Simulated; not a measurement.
# Infrared spectrum of CdCl₂ from first principles

CdCl₂ (space group R3̄m, No. 166), a = 3.820 Å and c = 18.754 Å. The modes were computed with PBEsol by linear response, at the computed lattice constants. Each line is drawn with a width of 6 cm⁻¹, chosen for the plot; the lines are those of transverse modes, and the longitudinal ones of polar modes lie higher.

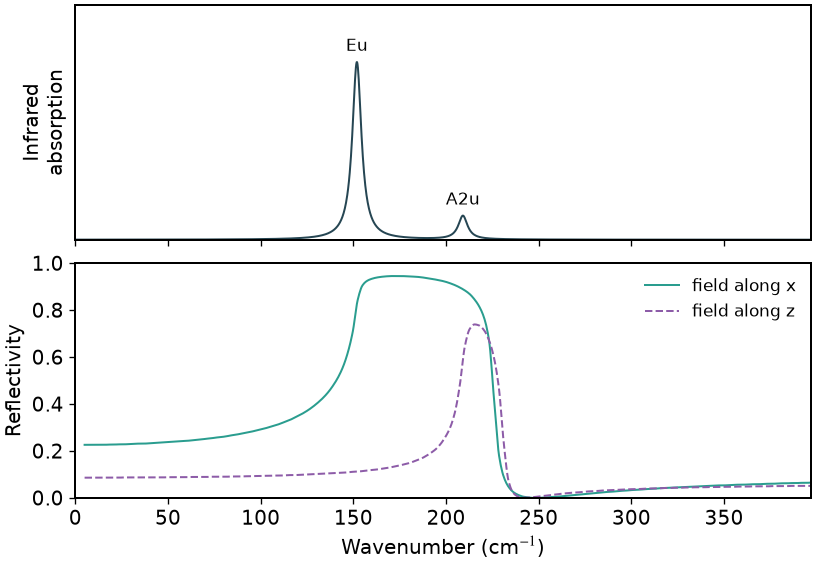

The primitive cell has three atoms, so there are 6 optical modes at the zone centre; they fall on four frequencies. In the infrared spectrum the Eu mode at 151.9 cm⁻¹ stands out. With the field along x more than 80 % of the light is reflected from about 150 to 220 cm⁻¹: the reststrahlen band. The reflectivity treats each mode as an oscillator whose damping is assumed to be 2 % of its frequency.

| frequency (cm⁻¹) | modes | symmetry | infrared (strongest = 100) |
| --- | --- | --- | --- |
| 125.3 | 2 | Eg | 0 |
| 151.9 | 2 | Eu | 100 |
| 209.1 | 1 | A2u | 13 |
| 216.8 | 1 | A1g | 0 |

The run (DFPT phonons, PBEsol, CdCl2, 3 atoms, k-mesh 9×9×9, cutoff 420 eV) took 4.7 min on 2 threads of Intel Xeon Platinum 8259CL at 2.50GHz (Skylake/Cascade Lake), shared host.
